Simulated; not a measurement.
# Infrared lines of AlN

AlN, cubic, space group Fm3̄m (No. 225), with a = 4.011 Å. Zone-centre modes computed with LDA by linear response (a plane-wave cutoff of 420 eV and 10 × 10 × 10 k-points), at the computed lattice constants. Each line is drawn with a width of 12 cm⁻¹, chosen for the plot; the lines are those of transverse modes, and the longitudinal ones of polar modes lie higher.

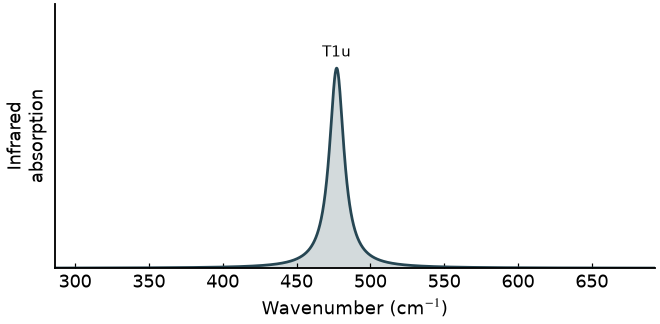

With two atoms in the primitive cell there are 3 optical modes. The two transverse ones lie at 477.2 cm⁻¹; the longitudinal one is lifted by its electric field. The vibrations raise the dielectric constant from 5.04 (electrons alone) to 17.72. By the Lyddane–Sachs–Teller relation the longitudinal partner of the single infrared mode then lies at 895 cm⁻¹.

AlN normally takes another structure (P6₃mc).

Cost of the run (DFPT phonons, LDA, AlN, 2 atoms, k-mesh 10×10×10, cutoff 420 eV): 9.5 s of wall time on 2 threads of Arm Neoverse V2, shared host.
